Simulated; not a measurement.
# ZnSe: field-gradient calculation

System: ZnSe (I-4m2, 2 atoms in the cell).
Method: DFT, LDA, PAW with the program's default frozen-core files, scalar-relativistic, no spin polarisation.

The structure derives from an entry of the Crystallography Open Database. It belongs to a series of runs on one base structure; here: equal xx and yy strain of +3 %, PAW files.

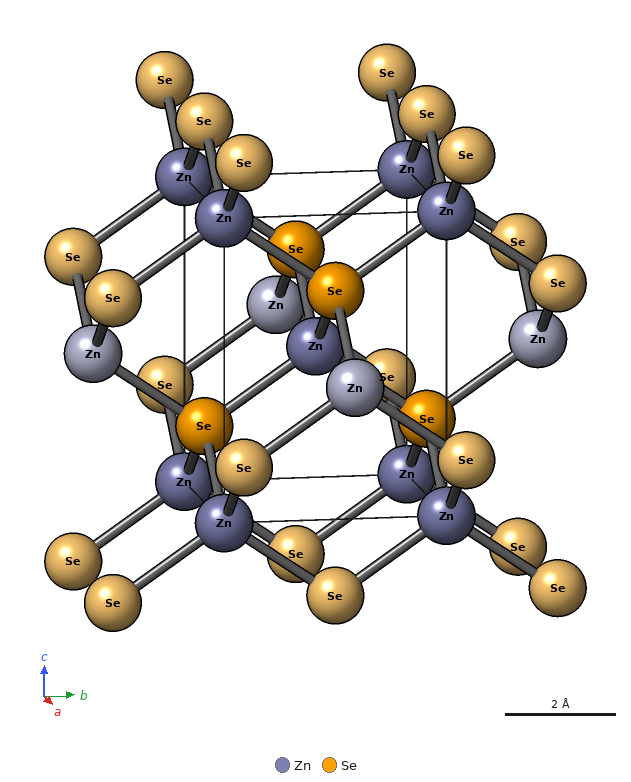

Figure 1. The structure (ball-and-stick view of the cell 2 times as large as that of the calculation, set on its symmetry axes, seen slightly off an axis; neighbours outside the cell are drawn fainter). Near neighbours in the crystal (not all of them lie inside the picture): Zn has 4 Se at 2.50 Å; Se has 4 Zn at 2.50 Å.

Input
```yaml
crystal:
  lattice:
    - [0.0, 2.918814, 2.8338]
    - [2.918814, 0.0, 2.8338]
    - [2.918814, 2.918814, 0.0]
  atoms:
    - { symbol: Zn, position: [0.0, 0.0, 0.0] }
    - { symbol: Se, position: [0.75, 0.75, 0.75] }
kpoints:
  mp_grid: { grid: [8, 8, 8] }
scf:
  occupations: { method: fermi_dirac, width: 0.03 }
hamiltonian:
  xc: lda
  pseudopotentials: { kind: paw }
output:
  forces: true
  stress: true
  eigenvalues: true
  efg: { contact_densities: true }
  write_density: true
  write_potential: true
  elf: true
  volumetric_format: npy
```

Command:
```bash
dft run input.yaml --threads 1 --pin off --max-ram 3072MiB --backend cpu --events-out ev --progress --plain --runs-dir out
```

What the program printed
```
Engine: dft, aarch64-unknown-linux-gnu
Pseudopotentials: kind: paw
Pseudopotential: Zn, paw, valence charge 12, recommended cutoff 420 eV (normal), Zn.paw
Pseudopotential: Se, paw, valence charge 16, recommended cutoff 420 eV (normal), Se.paw
Functional definition: SPW92
  exchange = slater_x
  correlation = pw_c
Crystal: 2 atoms, lattice volume = 48.285 Å³
Basis set: ecut = 420 eV, 925 PW (Γ)
Bands: 18, of which v1, the nominal top of the filled ones, is band 14 counted from 1 (13 counted from 0)
Symmetry: 8 space group operations
Space group: I-4m2 (ITA 119), of the structure as read, at distance tolerance 3.6e-5 Å
k-points: 59 of 512 (time reversal used)
Non-local potential: Zn, projectors of the file, l = 0: 2, l = 1: 2, l = 2: 3, l = 3: 1
Non-local potential: Se, projectors of the file, l = 0: 2, l = 1: 2, l = 2: 3, l = 3: 1
PAW form: soft (Blöchl's): semilocal exchange-correlation on the pseudo side does not see the compensation charge
PAW frozen core: Zn, regenerated for the run's functional, and the local potential with it (the file was generated under x = pbe(κ = 0.804, μ = 0.2195149727645171), c = pbe(β = 0.06672455060314922))
PAW frozen core: Se, regenerated for the run's functional, and the local potential with it (the file was generated under x = pbe(κ = 0.804, μ = 0.2195149727645171), c = pbe(β = 0.06672455060314922))
PAW one-centre angular grid: Zn, 590 points (default); XC on 64 Gauss nodes
PAW one-centre angular grid: Se, 590 points (default); XC on 64 Gauss nodes
Initial density: superposition of atomic densities (neutral atoms: chi_scale 0, normalization atom), corrected by the library's trained network
Initial wavefunctions: pseudopotential atomic-orbital guess
Functional: x = slater, c = lda
SCF iter   1: F=—  HF=-8630.738513 eV  |F-HF|=—  |Δ(HF+E_count)|=         —  Δρ=5.29e-3  dr2=9.13e-3  ethr=1.77e-3  ⟨swp⟩=5.9  Hψ=5358  notcnv=0
preconditioner: auto → none  [insulator: Δε(μ)=0.689 eV  Ē_g=11.560 eV  σ=0.030 eV  W_gap=1.00  n_scr=14 (ndim 8)  ℏωp=22.7 eV  f_vac=0.137  D(μ)=0.00/eV (n_scr^D=0)  ε∞_Penn≈4.8]
SCF iter   2: F=—  HF=-8630.735727 eV  |F-HF|=—  |Δ(HF+E_count)|=   2.79e-3  Δρ=2.07e-3  dr2=9.50e-4  ethr=3.26e-5  ⟨swp⟩=2.1  Hψ=2259  notcnv=0
SCF iter   3: F=—  HF=-8630.735603 eV  |F-HF|=—  |Δ(HF+E_count)|=   1.24e-4  Δρ=1.17e-3  dr2=2.86e-4  ethr=3.39e-6  ⟨swp⟩=2.0  Hψ=1378  notcnv=0
SCF iter   4: F=—  HF=-8630.735578 eV  |F-HF|=—  |Δ(HF+E_count)|=   2.41e-5  Δρ=3.82e-4  dr2=6.65e-5  ethr=1.02e-6  ⟨swp⟩=2.0  Hψ=1533  notcnv=0
SCF iter   5: F=—  HF=-8630.735543 eV  |F-HF|=—  |Δ(HF+E_count)|=   3.53e-5  Δρ=2.58e-5  dr2=4.75e-7  ethr=2.38e-7  ⟨swp⟩=2.0  Hψ=1534  notcnv=0
SCF iter   6: F=-8630.735543 eV  HF=-8630.735543 eV  |F-HF|=4.04e-9  |Δ(HF+E_count)|=   1.15e-7  Δρ=6.01e-6  dr2=8.26e-9  ethr=3.57e-10  ⟨swp⟩=8.9  Hψ=7641  notcnv=0
SCF 1 converged in 6 iterations: F = -8630.735543 eV  dr2 = 8.26e-9
  greatest PAW one-centre occupation: 1.000 electrons in one spin orbital (limit 2), on the Se atom at site 1 (counted from 0), in its partial waves of l = 2
```

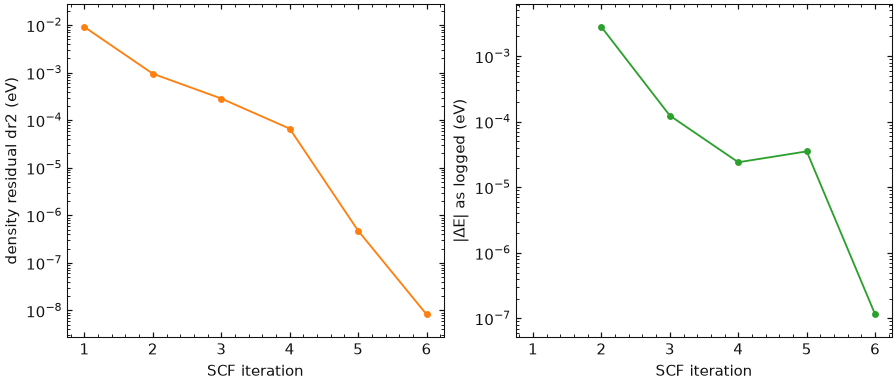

Figure 2. Convergence of the self-consistent field: density residual dr2 and size of the energy change against the SCF iteration. The residual falls at every step.

```
SCF converged after 6 iterations
Free energy (F): -8630.735543 eV
Harris-Foulkes:  -8630.735543 eV  (|F-HF|=4.04e-9)
Internal energy: -8630.735543 eV  (E = F + TS)
E sigma→0 (E₀):  -8630.735543 eV
Entropy (-TS):   -0.000000 eV (-0.000 meV/atom)
Fermi energy:    6.105315 eV
--- Per-component energies (eV) ---
  E_band       = -411.697350
  E_kinetic    = 249.407286
  E_local      = -4491.160250  (includes V_loc(G=0)·N_el)
  E_nonlocal   = 28.312679
  E_hartree    = 2069.365669
  E_xc         = -238.009912
  E_vxc        = -150.643748  (∫ρ·V_xc dr)
  E_paw        = -3584.232411  (= ΣΔE_a)
  E_vpaw       = -186.344167  (= ΣTr[D̂ρ^β])
  E_aug_tail   = -0.000969  (compensation charges beyond the density's cutoff)
  E_ewald      = -2668.192137
  E_core_change = 3.774504  (= ΣΔE_core)
  E_smearing   = -0.000000  (= −TS)
  E_closure    = -0.000000  (closes the sum)
  Σ components = -8630.735543   (vs F -8630.735543, Δ=0.00e0)
--- Forces (eV/Å), atoms counted from 1 ---
  atom   1  Zn    -0.00000000    -0.00000000     0.00000000
  atom   2  Se     0.00000000     0.00000000    -0.00000000
  max |Σ_I F_I| component: 1.25e-16 eV/Å
--- Stress (GPa, compression-positive) ---
       -6.637341       0.000000       0.000000
        0.000000      -6.637341       0.000000
       -0.000000       0.000000      -5.497867
  P = ⅓ Tr σ = -6.2575 GPa (-62.575 kbar)
--- PAW observables at the nuclei: V_zz in 10²¹ V/m², potentials from the cell's mean, atoms counted from 1 ---
  atom   1  Zn V_zz =    +0.477919   η = 0.0000   by run symmetry: allowed
            electrostatic potential = -3941.084209 V   contact ρ = 165743.741052 e/Å³
  atom   2  Se V_zz =    -1.214609   η = 0.0000   by run symmetry: allowed
            electrostatic potential = -4708.578610 V   contact ρ = 261621.260726 e/Å³
--- Band table (eV; the first three rows and the last of 59) ---
  k-point 0: bands = ["-41.2729", "-41.2693", "-41.2685", "-41.2685", "-41.2636", "-7.2881", "-0.7944", "-0.7944", "-0.7831", "-0.4837", "-0.4799", "5.6383", "5.6383", "5.7369", "6.4704", "11.3890", "11.4076", "11.4076"]
  k-point 1: bands = ["-41.2729", "-41.2693", "-41.2685", "-41.2685", "-41.2636", "-7.1985", "-0.7834", "-0.7812", "-0.7705", "-0.4843", "-0.4816", "4.3164", "5.4929", "5.5754", "7.5410", "11.2552", "11.6326", "11.6492"]
  k-point 2: bands = ["-41.2729", "-41.2692", "-41.2685", "-41.2684", "-41.2636", "-6.9672", "-0.7526", "-0.7440", "-0.7201", "-0.4819", "-0.4812", "2.6983", "5.1807", "5.2970", "8.0719", "11.8332", "11.9449", "12.1136"]
  k-point 58: bands = ["-41.2731", "-41.2691", "-41.2682", "-41.2682", "-41.2637", "-6.3362", "-0.7370", "-0.5810", "-0.5810", "-0.4383", "-0.3041", "1.2128", "3.5783", "3.5783", "8.5347", "8.8065", "15.9202", "16.3353"]
```

File rho_z.tsv
```
# z_ang	rho[e/angstrom^3]
# format = dft-planar-average/11
# lattice	0.000000000	2.918814000	2.833800000
# lattice	2.918814000	0.000000000	2.833800000
# lattice	2.918814000	2.918814000	0.000000000
# sites	2
# site	30	0.000000000	0.000000000	0.000000000
# site	34	4.378221000	4.378221000	4.250700000
0.000000	1.238067e0
0.137594	1.089921e0
0.275188	7.980732e-1
0.412783	5.135657e-1
0.550377	3.183875e-1
0.687971	2.072308e-1
0.825565	1.463450e-1
0.963159	1.108507e-1
1.100754	9.010712e-2
1.238348	7.977466e-2
1.375942	7.702541e-2
1.513536	8.048869e-2
1.651131	8.937078e-2
1.788725	1.039875e-1
1.926319	1.246744e-1
2.063913	1.518467e-1
2.201507	1.912225e-1
2.339102	2.562966e-1
2.476696	3.692514e-1
2.614290	5.590038e-1
2.751884	8.375451e-1
2.889478	1.154634e0
3.027073	1.385628e0
3.164667	1.412708e0
3.302261	1.238840e0
3.439855	9.929522e-1
3.577449	8.246288e-1
3.715044	8.186804e-1
3.852638	9.691914e-1
3.990232	1.166416e0
```

File v_z.tsv
```
# z_ang	v_es[eV]	v_tot[eV]
# format = dft-planar-average/11
# xc	lda
# density_cutoff_ev	1680
# datasets	Zn=:simpson_from_first_knot:soft:shift=-1931363	Se=:simpson_from_first_knot:soft:shift=-2261459
# lattice	0.000000000	2.918814000	2.833800000
# lattice	2.918814000	0.000000000	2.833800000
# lattice	2.918814000	2.918814000	0.000000000
# sites	2
# site	30	0.000000000	0.000000000	0.000000000
# site	34	4.378221000	4.378221000	4.250700000
0.000000	2.407755e-1	-1.123849e1
0.137594	1.228963e0	-9.820574e0
0.275188	2.239396e0	-8.263492e0
0.412783	3.270716e0	-6.589159e0
0.550377	4.376802e0	-4.781409e0
0.687971	5.538698e0	-2.917075e0
0.825565	6.718507e0	-1.102020e0
0.963159	7.839668e0	5.318638e-1
1.100754	8.761231e0	1.821713e0
1.238348	9.353363e0	2.639685e0
1.375942	9.645408e0	3.019977e0
1.513536	9.764177e0	3.097617e0
1.651131	9.717330e0	2.895422e0
1.788725	9.455970e0	2.381448e0
1.926319	8.888284e0	1.481261e0
2.063913	7.999067e0	1.980053e-1
2.201507	6.986340e0	-1.252099e0
2.339102	6.080248e0	-2.625816e0
2.476696	5.375554e0	-3.821880e0
2.614290	4.829119e0	-4.871749e0
2.751884	4.378782e0	-5.813928e0
2.889478	3.938877e0	-6.704765e0
3.027073	3.328913e0	-7.699032e0
3.164667	2.482315e0	-8.855913e0
3.302261	1.514990e0	-1.007302e1
3.439855	5.802744e-1	-1.120780e1
3.577449	-2.082778e-1	-1.213768e1
3.715044	-7.404246e-1	-1.273058e1
3.852638	-8.807806e-1	-1.282753e1
3.990232	-5.341746e-1	-1.231380e1
```

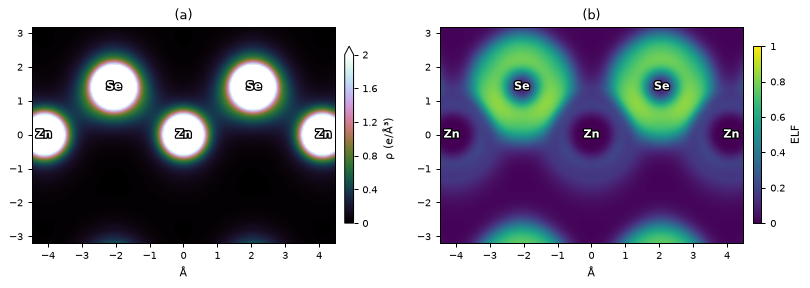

Figure 3. (a) valence electron density; (b) electron localisation function on the (010) plane of the conventional cell. Zn–Se (2.50 Å): ρ is about 0.42 e/Å³ halfway; the ELF is about 0.60 at the midpoint. Away from the nuclei the density in this plane falls to 0.01 e/Å³ at its lowest. In a PAW calculation such maps are meaningful between the atoms, not at the nuclei.

Key numbers

- outcome: converged
- space group (tolerance 0.01 Å): I-4m2 (119)
- electrons treated: 28
- free energy: −8630.7355 eV
- Fermi energy: 6.105 eV
- pressure: −6.26 GPa
- field gradient V_zz (10²¹ V/m²): Zn 0.48, Se −1.21
- largest force (length of the vector): under 0.001 eV/Å
- hardware: 1 thread of Arm Neoverse V1, 24 GiB of memory available, shared host
- wall time: 8.3 s
- peak memory: 0.4 GiB

Remarks

The cell is under a tension of 6.3 GPa at this level, so it is not at its equilibrium volume.
